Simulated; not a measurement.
# Magnetic order in a calculation of Ta₂Co₄O₉

Ta₂Co₄O₉ in the trigonal space group P3̄c1. Collinear spins, PBEsol+U. Red arrows stand for moments up, blue ones for moments down; the arrows' direction in space is only a way to draw them. Other atoms are drawn small. Thin lines mark a cell that repeats in the calculation.

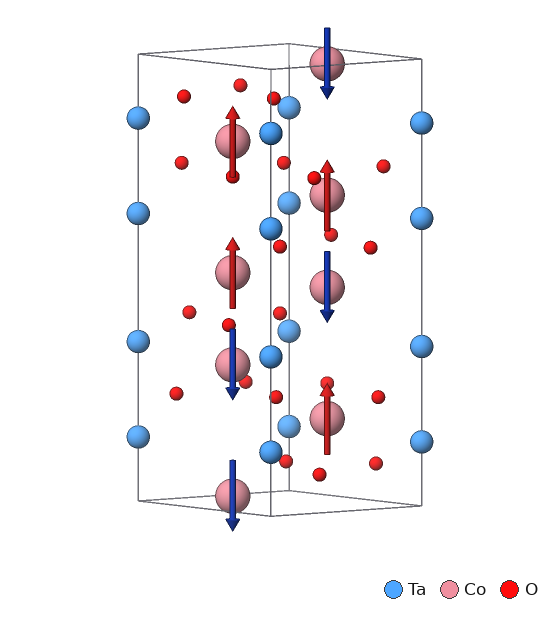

The Co atoms carry 2.54 μB each, as the program attributes them to the atoms. Counted once each, as many moments point up as down, so the order is antiferromagnetic. One run doesn't tell whether another order has a lower energy.

Cost of the run (SCF, PBEsol+U, spin-polarised, Ta2Co4O9, 30 atoms, k-mesh 8×8×2, cutoff 420 eV): 3.9 s of wall time on 1 × NVIDIA GB200 (shared by up to 2 runs) with 32 threads of Arm Neoverse V2, shared host.
